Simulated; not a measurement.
In doubt: one-shot GW on d or f shells is unsure (in some of the runs), so the values of those runs are not to be relied on.

Consider Lu2CCl2 (layers cut from the bulk crystal).

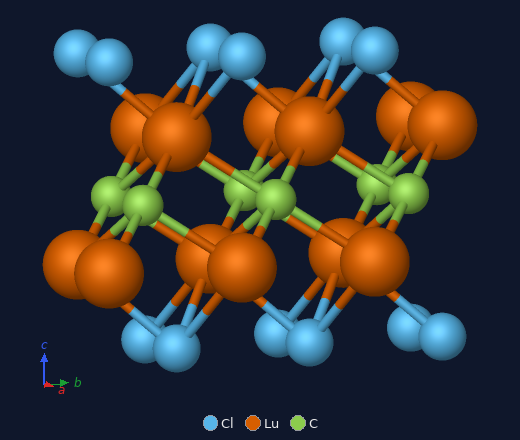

The structure (chlorine blue, lutetium orange, carbon green). Bonds to atoms that aren't drawn are left out. 2×3×1 cells are drawn.

The cell holds 5 atoms: 2 Cl, 2 Lu and 1 C. Cell: a = 3.531 Å, b = 3.531 Å, c = 35.200 Å, α = 90.0°, β = 90.0°, γ = 120.0°. It derives from Lu2CCl2. Vacuum lies along c.

```xyz
5
Lattice="3.5308 0.0000 0.0000 -1.7654 3.0578 0.0000 0.0000 0.0000 35.2000" Properties=species:S:1:pos:R:3
Cl   -0.3026    2.2132   14.6006
Lu    3.2283    0.1747   16.3172
C     1.4629    1.1939   17.6000
Lu   -0.3026    2.2132   18.8828
Cl    3.2283    0.1747   20.5994
```

The structure was relaxed with PBEsol-D3(BJ). At the settings of the band run the largest force is still 0.06 eV/Å. The runs that relaxed it are not among those shown. Spin-orbit coupling is left out unless a run names it. PAW set soft_2, made with PBE.

Gaps computed with an electronic-structure code without a self-energy: PBEsol 0.75 eV, PBEsol+SOC 0.74 eV and HSE06 1.65 eV.

**Question.** What gap should G0W0 on PBEsol give (6×6×1 mesh, 452 empty bands, screening to 65 eV, default PAW files)?

About 1.54 eV: on its mesh the run moves the gap from 0.75 eV by +0.79 eV. Among the scalar-relativistic levels given, HSE06 is nearest (+0.11 eV). Bands and cutoff are finite, so the gap is not at the basis limit. The miss can reach some tenths of an eV and take either sign; the mesh is an error of its own. The mesh in the plane is coarse for a sheet; gap and any exciton binding can still move on denser ones. The many-body steps are scalar-relativistic: spin-orbit coupling is not in them.

Wall times in the study that this comes from, which may hold more runs than are used here (Lu2CCl2, 5 atoms, cutoff 420 eV), all on 4 threads of Arm Neoverse V2, shared host:

| run | level | k-mesh | empty bands | screening cutoff | frequencies | wall time |
| --- | --- | --- | --- | --- | --- | --- |
| SCF and bands | PBEsol | 6×6×1 | – | – | – | 5.6 s |
| G0W0 | PBEsol | 6×6×1 | 452 | 65 eV | contour deformation | 4 min |
| SCF and bands | HSE06 | 6×6×1 | – | – | – | 1.8 min |
| SCF and bands | PBEsol, spin-orbit | 9×9×1 | – | – | – | 93 s |

[Paths, hosts, dates, memory and timing lines, banners, echoed tables and standing remarks are left out of the program output.]

[Logs are printed without paths, hosts, clocks, repeated set-up lines and the standing remarks that a program may print on its own settings, such as how far it seeks lower states.]

[Runs of the session that timed out or met a known fault of the program may be left out.]

[Cells called generated may have been cut or substituted from an entry of the Crystallography Open Database or the Materials Project.]

[Hosts, paths, dates, database ids (printed as entryN), source tags and the programs' standing remarks are cut or masked in the printed files.]
